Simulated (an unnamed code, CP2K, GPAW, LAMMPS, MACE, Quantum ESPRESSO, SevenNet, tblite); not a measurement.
# CP2K on amorphous Ge (61 atoms): settings against a plane-wave reference

Aim: run amorphous Ge (61 atoms) in CP2K and see how near its forces come to a plane-wave reference.

Calculated with CP2K 2026.2; the method is named at each step.

## Step 1: Starting point

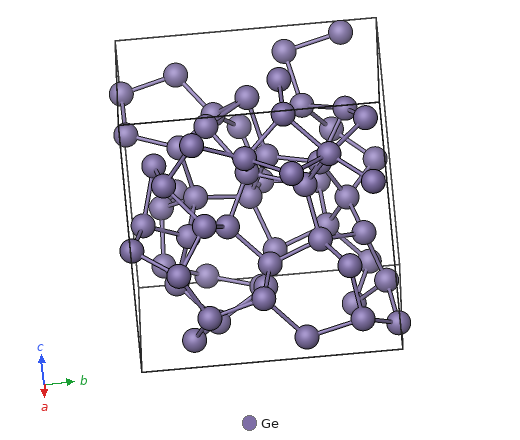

The cell as given, slightly off an axis (germanium purple). Some periodic images of atoms are drawn too.

The cell holds 61 atoms: 61 Ge. Cell: a = 11.144 Å, b = 11.144 Å, c = 11.144 Å, α = 90.0°, β = 90.0°, γ = 90.0°. 61 atoms (61 Ge) placed at random at 5.32 g/cm³, melted at 3500 K for 10 ps at fixed volume with the Tersoff potential (Tersoff, Phys. Rev. B 39, 5566 (1989)). Quenched from 3500 K to 300 K at 3 K/ps and fixed volume, annealed at 1000 K for 20 ps, held 5 ps, then minimised at fixed cell.

The yardstick, on the same geometry:

| Property | Result |
| --- | --- |
| method | Kohn-Sham DFT, PBE, PAW, plane waves (unnamed code); cutoff 420 eV, Γ point, fermi-dirac smearing of 0.05 eV; PAW set soft_2 |
| r.m.s. force component | 0.2399 eV/Å |
| longest force | 0.907 eV/Å |
| pressure | 4.241 GPa |
| SCF cycles | 11 |
| time | 37 s on 4 threads of Arm Neoverse V1, shared host |
| CPU time | 2.3 min |

## Step 2: PBE, DZVP-UZH, 350/50 Ry, diagonalisation

Method: Kohn-Sham DFT, PBE, GTH-PBE pseudopotentials, Gaussian and plane waves, DZVP-MOLOPT (UZH set), diagonalisation.

input.inp reads:

```
&GLOBAL
  PROJECT cell
  RUN_TYPE ENERGY_FORCE
  PRINT_LEVEL LOW
&END GLOBAL
&FORCE_EVAL
  METHOD QS
  STRESS_TENSOR ANALYTICAL
  &DFT
    BASIS_SET_FILE_NAME BASIS_MOLOPT_UZH
    POTENTIAL_FILE_NAME POTENTIAL_UZH
    &MGRID
      CUTOFF 350
      REL_CUTOFF 50
    &END MGRID
    &QS
      EPS_DEFAULT 1.0E-12
    &END QS
    &SCF
      SCF_GUESS ATOMIC
      EPS_SCF 5.0E-06
      MAX_SCF 200
      ADDED_MOS 27
      &DIAGONALIZATION
        ALGORITHM STANDARD
      &END DIAGONALIZATION
      &SMEAR ON
        METHOD FERMI_DIRAC
        ELECTRONIC_TEMPERATURE [K] 580
      &END SMEAR
      &MIXING
        METHOD BROYDEN_MIXING
        ALPHA 0.15
        NBROYDEN 12
      &END MIXING
      &PRINT
        &RESTART OFF
        &END RESTART
      &END PRINT
    &END SCF
    &XC
      &XC_FUNCTIONAL PBE
      &END XC_FUNCTIONAL
    &END XC
    &PRINT
      &MULLIKEN ON
      &END MULLIKEN
      &HIRSHFELD ON
        SHAPE_FUNCTION DENSITY
      &END HIRSHFELD
      &MO ON
        EIGENVALUES T
        OCCUPATION_NUMBERS T
        MO_INDEX_RANGE 111 134
        &EACH
          QS_SCF 0
        &END EACH
        ADD_LAST NUMERIC
      &END MO
    &END PRINT
  &END DFT
  &SUBSYS
    &CELL
      A 11.14390 0.00000 0.00000
      B 0.00000 11.14390 0.00000
      C 0.00000 0.00000 11.14390
    &END CELL
    &COORD
      SCALED
      Ge 0.59972 0.88697 0.34553
      Ge 0.69605 0.68236 0.59229
      Ge 0.37635 0.48686 0.85360
      Ge 0.89354 0.28834 0.52751
      Ge 0.11670 0.64033 0.93719
      Ge 0.76330 0.62602 0.90529
      Ge 0.54524 0.32401 0.80971
      Ge 0.28361 0.10880 0.17566
      Ge 0.58244 0.95557 0.14009
      Ge 0.26895 0.69118 0.76619
      Ge 0.15538 0.26668 0.07557
      Ge 0.55902 0.21788 0.37832
      Ge 0.27477 0.89098 0.11784
      Ge 0.65920 0.93524 0.82660
      Ge 0.10725 0.86150 0.99030
      Ge 0.92365 0.63885 0.05702
      Ge 0.56440 0.49371 0.15116
      Ge 0.66680 0.05179 0.47468
      Ge 0.95178 0.94777 0.66782
      Ge 0.88607 0.00370 0.45177
      Ge 0.70094 0.37228 0.45193
      Ge 0.92080 0.82768 0.32704
      Ge 0.30012 0.46162 0.42956
      Ge 0.03274 0.44104 0.62236
      Ge 0.43991 0.85726 0.79708
      Ge 0.61766 0.11281 0.69391
      Ge 0.59421 0.30263 0.03688
      Ge 0.25443 0.95013 0.52033
      Ge 0.99750 0.17496 0.37182
      Ge 0.80911 0.78630 0.74642
      Ge 0.83199 0.46486 0.76411
      Ge 0.83756 0.14675 0.68525
      Ge 0.28218 0.74342 0.28134
      Ge 0.41138 0.83206 0.43006
      Ge 0.11022 0.00628 0.82160
      Ge 0.30456 0.01225 0.72195
      Ge 0.24301 0.47329 0.04535
      Ge 0.09671 0.72320 0.39995
      Ge 0.99630 0.64095 0.74334
      Ge 0.36138 0.25564 0.46569
      Ge 0.95937 0.27713 0.17847
      Ge 0.73875 0.72158 0.38204
      Ge 0.72709 0.52192 0.29663
      Ge 0.21121 0.11920 0.38452
      Ge 0.11566 0.79210 0.60818
      Ge 0.45918 0.82202 0.01642
      Ge 0.49146 0.74240 0.60838
      Ge 0.35733 0.53918 0.22604
      Ge 0.63661 0.46561 0.64133
      Ge 0.54723 0.61816 0.97268
      Ge 0.09735 0.21929 0.87410
      Ge 0.76008 0.98928 0.02544
      Ge 0.88811 0.26889 0.85452
      Ge 0.91995 0.85817 0.10870
      Ge 0.79632 0.20819 0.04042
      Ge 0.21350 0.34939 0.74177
[... 1 atom lines left out ...]
      Ge 0.40274 0.54146 0.62063
      Ge 0.93247 0.48849 0.22911
      Ge 0.49944 0.15586 0.17245
      Ge 0.07795 0.50845 0.41198
    &END COORD
    &KIND Ge
      BASIS_SET DZVP-MOLOPT-PBE-GTH-q4
      POTENTIAL GTH-PBE-q4
    &END KIND
  &END SUBSYS
  &PRINT
    &FORCES ON
    &END FORCES
    &STRESS_TENSOR ON
    &END STRESS_TENSOR
  &END PRINT
&END FORCE_EVAL
```

The run is started by

```
$ OMP_NUM_THREADS=2 cp2k.psmp -i input.inp > output.txt
```

Numbers of over 12 decimals in the logs are rounded to 6 here.

The log of the run:

```text
CP2K| version string:                                       CP2K version 2026.2
 CP2K| Input file name                                                 input.inp
 GLOBAL| Basis set file name                                    BASIS_MOLOPT_UZH
 GLOBAL| Potential file name                                       POTENTIAL_UZH
 GLOBAL| Run type                                                   ENERGY_FORCE
 GLOBAL| Total number of message passing processes                             1
 GLOBAL| Number of threads for this process                                    2
 TOTAL NUMBERS AND MAXIMUM NUMBERS
  Total number of            - Atomic kinds:                                   1
                             - Atoms:                                         61
                             - Shell sets:                                    61
                             - Shells:                                       305
                             - Primitive Cartesian functions:                244
                             - Cartesian basis functions:                    854
                             - Spherical basis functions:                    793
  Maximum angular momentum of the orbital basis functions:                     2
 SCF PARAMETERS         Density guess:                                    ATOMIC
                        max_scf:                                             200
                        eps_scf:                                        5.00E-06
                        added MOs                                        27    0
                        Mixing method:                            BROYDEN_MIXING
                                                charge density mixing in g-space
                        Smear method:                                FERMI_DIRAC
                        Electronic temperature [K]:                        580.0
                        Electronic temperature [a.u.]:                  1.84E-03
                        Accuracy threshold:                             1.00E-10
 Extrapolation method: initial_guess
 Number of electrons:                                                        244
 Number of occupied orbitals:                                                122
 Number of molecular orbitals:                                               149
 Number of orbital functions:                                                793
 Number of independent orbital functions:                                    793
 SCF WAVEFUNCTION OPTIMIZATION
  Step     Update method      Convergence         Total energy    Change
     1 NoMix/Diag. 0.15E+00    0.42231901      -243.5272564200 -2.44E+02
     2 Broy./Diag. 0.15E+00    0.02945246      -238.1395711502  5.39E+00
     3 Broy./Diag. 0.15E+00    0.11242834      -238.3113798152 -1.72E-01
     4 Broy./Diag. 0.15E+00    0.06077705      -239.0944905762 -7.83E-01
[...]
14 Broy./Diag. 0.15E+00    0.00002860      -239.1113614505 -7.17E-04
    15 Broy./Diag. 0.15E+00    0.00000484      -239.1115832958 -2.22E-04
  *** SCF run converged in    15 steps ***
  Electronic density on regular grids:       -244.0000000000        0.0000000000
  Core density on regular grids:              243.9999999991       -0.0000000009
  Total charge density on r-space grids:       -0.0000000009
  Total charge density g-space grids:          -0.0000000009
  Overlap energy of the core charge distribution:               4.59518e-07
  Self energy of the core charge distribution:               -509.442073
  Core Hamiltonian energy:                                    120.804394
  Hartree energy:                                             220.883994
  Exchange-correlation energy:                                -71.352255
  Electronic entropic energy:                                  -0.00564311
  Fermi energy:                                                 0.162894
  Total energy:                                              -239.111583
  Total energy (extrapolated to T->0):                       -239.108762
 MO| EIGENVALUES AND OCCUPATION NUMBERS
 MO|
 MO|  Index      Eigenvalue [a.u.]        Eigenvalue [eV]             Occupation
 MO|    111               0.119293               3.246119               2.000000
 MO|    112               0.122647               3.337406               2.000000
 MO|    113               0.124483               3.387356               2.000000
[...]
MO|    133               0.203641               5.541365               0.000000
 MO|    134               0.205300               5.586501               0.000000
 MO| Sum:                                                             244.000000
 MO| E(Fermi):            0.162894 a.u.          4.432572 eV
 !-----------------------------------------------------------------------------!
                     Mulliken Population Analysis
 #  Atom  Element  Kind  Atomic population                           Net charge
       1     Ge       1          4.081206                             -0.081206
       2     Ge       1          3.962013                              0.037987
       3     Ge       1          4.178730                             -0.178730
[...]
60     Ge       1          4.000090                             -0.000090
      61     Ge       1          3.964361                              0.035639
 # Total charge                            244.000000                  0.000000
 !-----------------------------------------------------------------------------!
 !-----------------------------------------------------------------------------!
                           Hirshfeld Charges
  #Atom  Element  Kind  Ref Charge     Population                    Net charge
      1       Ge     1       4.000          4.008                        -0.008
      2       Ge     1       4.000          4.004                        -0.004
      3       Ge     1       4.000          4.014                        -0.014
[...]
60       Ge     1       4.000          4.011                        -0.011
     61       Ge     1       4.000          3.993                         0.007
  Total Charge                                                           -0.000
 !-----------------------------------------------------------------------------!
 ENERGY| Total FORCE_EVAL ( QS ) energy [hartree]           -239.111603
 FORCES| Atomic forces [hartree/bohr]
 FORCES|   Atom     x               y               z               |f|
 FORCES|      1 -5.36550234E-03  1.24186525E-04 -5.45401260E-03   7.65181620E-03
 FORCES|      2  6.26731245E-03 -5.28104318E-03 -2.84334782E-03   8.67486307E-03
 FORCES|      3  8.60302058E-03 -3.63701205E-03  3.06379869E-03   9.82988719E-03
[...]
FORCES|     60 -1.76888660E-03 -4.08522181E-03  9.54545994E-04   4.55292819E-03
 FORCES|     61  1.22501949E-03 -6.36477121E-04 -3.27354940E-03   3.55273156E-03
 FORCES| Sum    -6.18836976E-07 -6.62463452E-07  1.36048251E-07
 FORCES| Total atomic force                                       9.16693053E-07
 STRESS| Analytical stress tensor [bar]
 STRESS|                        x                   y                   z
 STRESS|      x        5.10408822485E+04   9.71523096666E+03  -1.28530047615E+04
 STRESS|      y        9.71523096666E+03   5.51497699388E+04   8.28799271469E+03
 STRESS|      z       -1.28530047615E+04   8.28799271469E+03   4.05331251857E+04
 STRESS| 1/3 Trace                                             4.89079257910E+04
```

Banners, paths, timers and routine set-up lines are dropped from the logs unmarked, and long logs keep their key lines alone; longer cuts are marked.

Against the reference:

| Quantity | Value |
| --- | --- |
| r.m.s. force component | 0.245 eV/Å |
| r.m.s. difference of force components | 25.92 meV/Å |
| longest difference of force vectors | 87.54 meV/Å |
| force difference over r.m.s. force | 10.81 % |
| slope of forces against the reference's | 1.016 |
| correlation of force components | 0.9945 |
| pressure | 4.891 GPa |
| pressure difference | 0.6502 GPa |

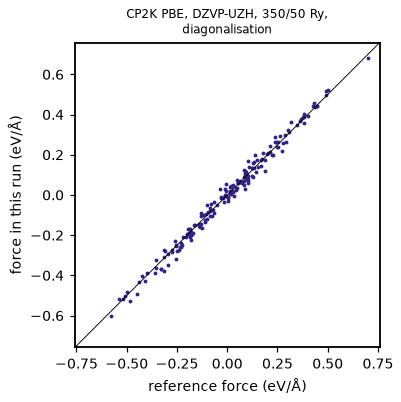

Force components against those of the reference; the line marks equality.

Local excerpt of 9 atoms (numbers count through the whole input) about Ge16, picked at random; x, y, z are measured from there.

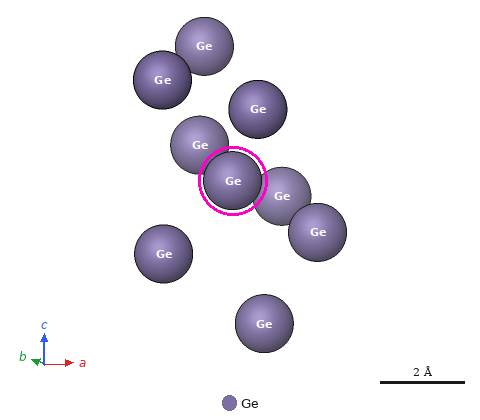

The atoms of the table, within 3.7 Å (arrows a, b, c point along x, y, z); some may hide others; the central atom is ringed.

```tsv
atom	x	y	z	distance (Å)	bonds	Hirshfeld charge (e)	Fx	Fy	Fz (eV/Å)
Ge16	0.00	0.00	0.00	0.00	4	0.01	-0.25	-0.17	0.50
Ge6	-1.79	-0.14	-1.69	2.46	4	0.00	-0.26	0.14	0.03
Ge54	-0.04	2.44	0.58	2.51	4	0.00	0.00	-0.05	-0.08
Ge5	2.15	0.02	-1.34	2.53	5	-0.01	-0.13	-0.21	0.11
Ge59	0.10	-1.68	1.92	2.55	4	0.01	0.35	0.14	0.00
Ge15	2.05	2.48	-0.74	3.30	4	0.01	-0.48	-0.17	-0.05
Ge39	0.81	0.02	-3.50	3.59	5	0.01	0.29	-0.43	-0.49
Ge22	-0.03	2.10	3.01	3.67	4	0.00	0.11	0.04	-0.25
Ge43	-2.19	-1.30	2.67	3.69	4	-0.01	0.02	0.20	-0.25
```

Forces lie 11 % from the reference's.

## Step 3: PBE, DZVP-MOLOPT (SR for Ge), 350/50 Ry, diagonalisation

Method: Kohn-Sham DFT, PBE, GTH-PBE pseudopotentials, Gaussian and plane waves, DZVP-MOLOPT-GTH, diagonalisation.

Edit input.inp of step 2 so:

```diff
@@ -9,4 +9,4 @@
   &DFT
-    BASIS_SET_FILE_NAME BASIS_MOLOPT_UZH
-    POTENTIAL_FILE_NAME POTENTIAL_UZH
+    BASIS_SET_FILE_NAME BASIS_MOLOPT
+    POTENTIAL_FILE_NAME GTH_POTENTIALS
     &MGRID
@@ -67,8 +67,8 @@
     &END CELL
-    &COORD
-      SCALED
-[... 61 atom lines left out: the same atoms as in the first run ...]
-    &END COORD
+    &TOPOLOGY
+      COORD_FILE_NAME structure.xyz
+      COORD_FILE_FORMAT XYZ
+    &END TOPOLOGY
     &KIND Ge
-      BASIS_SET DZVP-MOLOPT-PBE-GTH-q4
+      BASIS_SET DZVP-MOLOPT-SR-GTH-q4
       POTENTIAL GTH-PBE-q4
```

structure.xyz reads:

```xyz
61

Ge 6.68322 9.88430 3.85055
Ge 7.75671 7.60415 6.60042
Ge 4.19401 5.42552 9.51243
Ge 9.95752 3.21323 5.87852
Ge 1.30049 7.13577 10.44395
Ge 8.50614 6.97630 10.08846
Ge 6.07610 3.61074 9.02333
Ge 3.16052 1.21246 1.95754
Ge 6.49065 10.64878 1.56115
Ge 2.99715 7.70244 8.53834
Ge 1.73154 2.97186 0.84214
Ge 6.22966 2.42803 4.21596
Ge 3.06201 9.92899 1.31320
Ge 7.34606 10.42222 9.21155
Ge 1.19518 9.60047 11.03580
Ge 10.29306 7.11928 0.63543
Ge 6.28962 5.50185 1.68451
Ge 7.43075 0.57714 5.28979
Ge 10.60654 10.56185 7.44212
Ge 9.87428 0.04123 5.03448
[... 37 atom lines left out ...]
Ge 4.48809 6.03398 6.91624
Ge 10.39135 5.44368 2.55318
Ge 5.56571 1.73689 1.92177
Ge 0.86867 5.66612 4.59106
```

The log of the run:

```text
CP2K| version string:                                       CP2K version 2026.2
 CP2K| Input file name                                                 input.inp
 GLOBAL| Basis set file name                                        BASIS_MOLOPT
 GLOBAL| Potential file name                                      GTH_POTENTIALS
 GLOBAL| Run type                                                   ENERGY_FORCE
 GLOBAL| Total number of message passing processes                             1
 GLOBAL| Number of threads for this process                                    2
 TOTAL NUMBERS AND MAXIMUM NUMBERS
  Total number of            - Atomic kinds:                                   1
                             - Atoms:                                         61
[... lines left out ...]
                        Smear method:                                FERMI_DIRAC
[... lines left out ...]
 Number of electrons:                                                        244
[... lines left out ...]
  Step     Update method    Convergence         Total energy    Change
[... lines left out ...]
  *** SCF run converged in    15 steps ***
[... lines left out ...]
  Fermi energy:                                                 0.163807
  Total energy:                                              -239.096535
  Total energy (extrapolated to T->0):                       -239.093712
[... lines left out ...]
 MO| E(Fermi):            0.163807 a.u.          4.457425 eV
[... lines left out ...]
 !-----------------------------------------------------------------------------!
 !-----------------------------------------------------------------------------!
                           Hirshfeld Charges
  #Atom  Element  Kind  Ref Charge     Population                    Net charge
      1       Ge     1       4.000          4.008                        -0.008
      2       Ge     1       4.000          4.004                        -0.004
      3       Ge     1       4.000          4.014                        -0.014
[...]
60       Ge     1       4.000          4.011                        -0.011
     61       Ge     1       4.000          3.993                         0.007
  Total Charge                                                           -0.000
 !-----------------------------------------------------------------------------!
 ENERGY| Total FORCE_EVAL ( QS ) energy [hartree]           -239.096623
 FORCES| Atomic forces [hartree/bohr]
 FORCES|   Atom     x               y               z               |f|
 FORCES|      1 -5.18226988E-03  2.42434502E-04 -5.39435642E-03   7.48423522E-03
 FORCES|      2  6.36409336E-03 -5.47221731E-03 -2.69122485E-03   8.81416688E-03
 FORCES|      3  8.71094723E-03 -3.68188885E-03  3.38628305E-03   1.00450893E-02
[...]
FORCES|     60 -1.48744969E-03 -4.07356774E-03  9.70356956E-04   4.44387818E-03
 FORCES|     61  1.13540298E-03 -8.33284207E-04 -3.39443730E-03   3.67501117E-03
 FORCES| Sum    -5.70484226E-07 -5.93337590E-07  1.99172913E-07
 FORCES| Total atomic force                                       8.46859845E-07
 STRESS| Analytical stress tensor [bar]
 STRESS|                        x                   y                   z
 STRESS|      x        5.36808195317E+04   9.59410080865E+03  -1.25885517994E+04
 STRESS|      y        9.59410080865E+03   5.74860381643E+04   8.28190485917E+03
 STRESS|      z       -1.25885517994E+04   8.28190485917E+03   4.30197648631E+04
 STRESS| 1/3 Trace                                             5.13955408530E+04
```

Numbers from this run, and their distance from the reference:

```
r.m.s. force component                  : 0.2445 eV/Å
r.m.s. difference of force components   : 22.27 meV/Å
longest difference of force vectors     : 76.77 meV/Å
force difference over r.m.s. force      : 9.281 %
slope of forces against the reference's : 1.015
correlation of force components         : 0.996
pressure                                : 5.14 GPa
pressure difference                     : 0.899 GPa
```

Against the first run (11 %), the force difference from the reference is 9.3 %, with 793 basis functions against 793; this set comes with other potentials too, so the change isn't the basis's alone.

[end of part 1 of 3]

[Also dropped from logs without a mark: logging warnings of Python, and SIESTA's first energy breakdown and zero terms.]

[Logs are printed without paths, hosts, clocks, repeated set-up lines and the standing remarks that a program may print on its own settings, such as how far it seeks lower states.]

[Hosts, paths, dates, database ids (printed as entryN), source tags and the programs' standing remarks are cut or masked in the printed files.]

[This study's Quantum ESPRESSO runs used version 7.5.]
